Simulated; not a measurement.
# Direct or indirect: BaO (Fm-3m)

```
Ba O
1.0
     0.00000    2.75000    2.75000
     2.75000    0.00000    2.75000
     2.75000    2.75000    0.00000
Ba O
1 1
Direct
  0.00000 0.00000 0.00000
  0.50000 0.50000 0.50000
```

Method: PBE, independent particles, without spin-orbit coupling, line width 0.15 eV (Gaussian). The band structure gives a fundamental gap of 1.97 eV. The spectrum of vertical transitions near the edge:

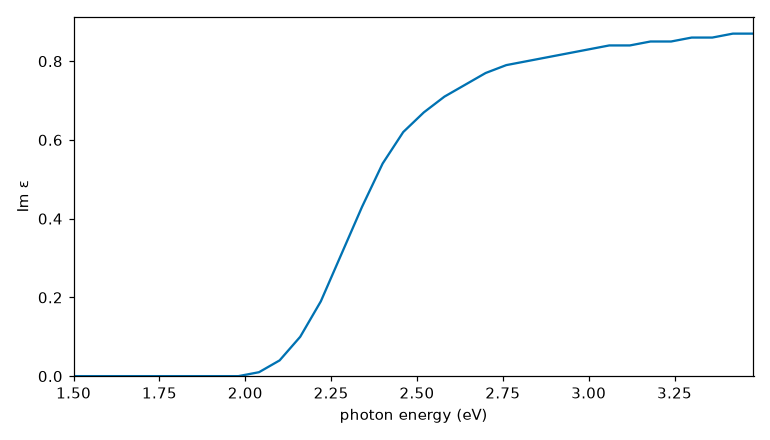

(1) Is the gap direct or indirect, and about where do vertical transitions set in?

## Answers

(1) Direct: the band path has its least direct gap at the fundamental one, 1.97 eV, and the curves rise from there. Lines are broadened by 0.15 eV, which spreads the edge.

Wall times of the underlying runs (PBE, BaO, 2 atoms, k-mesh 7×7×7, cutoff 420 eV), all on 4 threads of Intel Xeon Platinum 8488C (Sapphire Rapids), shared host:

| run | dense mesh | wall time |
| --- | --- | --- |
| SCF and bands | – | 0.47 s |
| SCF and optical response | 10×10×10 | 4.3 s |

[Logs are printed without paths, hosts, clocks, repeated set-up lines and the standing remarks that a program may print on its own settings, such as how far it seeks lower states.]
